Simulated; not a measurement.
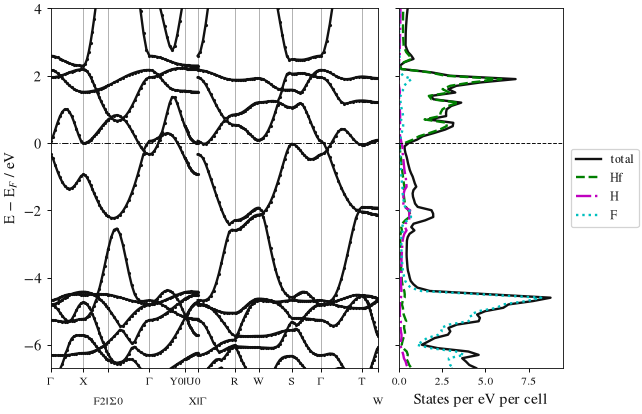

Band structure and density of states. Energies are counted from the Fermi level. The partial curves are projected on Löwdin-orthogonalised atomic shells.

The input:

```
crystal:
  lattice:
    - [-1.6808647881, 2.2961118738, 3.3680620331]
    - [1.6808647881, -2.2961118738, 3.3680620331]
    - [1.6808647881, 2.2961118738, -3.3680620331]
  atoms:
    - { symbol: Hf, position: [0.0, 0.0, 0.0] }
    - { symbol: H, position: [0.8650012973, 0.3650012973, 0.5] }
    - { symbol: H, position: [0.1349987027, 0.6349987027, 0.5] }
    - { symbol: F, position: [0.6805942631, 0.6805942631, 0.0] }
    - { symbol: F, position: [0.3194057369, 0.3194057369, 0.0] }
basis:
  ecutwfc: 420
kpoints:
  mp_grid: { grid: [14, 14, 14] }
  band_path:
    path:
      - [[0.0, 0.0, 0.0], [0.5, 0.5, -0.5], [0.3122652, 0.6877348, -0.3122652]]
      - [[-0.3122652, 0.3122652, 0.3122652], [0.0, 0.0, 0.0], [0.36618925, -0.36618925, 0.36618925]]
      - [[0.63381075, 0.36618925, -0.36618925], [0.5, 0.5, -0.5]]
      - [[0.0, 0.0, 0.0], [0.0, 0.5, 0.0], [0.25, 0.25, 0.25], [0.5, 0.0, 0.0], [0.0, 0.0, 0.0], [0.0, 0.0, 0.5], [0.25, 0.25, 0.25]]
    npoints: 14
hamiltonian:
  xc: pbe
scf:
  occupations: { method: gaussian, width: 0.1 }
  n_extra_bands: 12
output:
  forces: true
  stress: true
  eigenvalues: true
  populations: true
  dos: { projected: true, de: 0.02, nscf_kmesh: { grid: [17, 17, 17] } }
  bader: true
  write_density: true
  write_potential: true
  elf: true
  volumetric_format: npy
```

Run as:
```bash
dft run input.yaml --threads 1 --pin off --max-ram 2560MiB --backend cpu --events-out ev --progress --plain --runs-dir out
```

Question: Is there a gap at the Fermi level?

Answer: A metal: 2 bands cross the Fermi level along this path.

Question: By band count a gap could open at this filling. What closes it?

Answer: The last band that the electron count would fill rises to 0.29 eV above the Fermi level between Γ and Y0, leaving holes there, and the next band dips to 0.23 eV below it between Σ0 and Γ, holding electrons: an overlap of 0.52 eV.

Question: Where is the tallest peak in the window, and which states make it?

Answer: The tallest peak in the window is at −4.6 eV; by projected weight it is F almost alone.

Question: What is the density of states at the Fermi level?

Answer: The density of states at the Fermi level isn't well fixed here: it changes fast, and within 0.3 eV it runs from 0.33 to 2.1 per eV and cell.

The structure is an invented one, so it need not be a known or stable phase. Spin-orbit coupling is left out, which matters for Hf.

Cost: the PBE single point behind this (5 atoms in its input) took 2.2 min of wall time on one thread of Arm Neoverse V1, with a peak memory of 0.98 GiB. The host was shared, and the program was a development build.
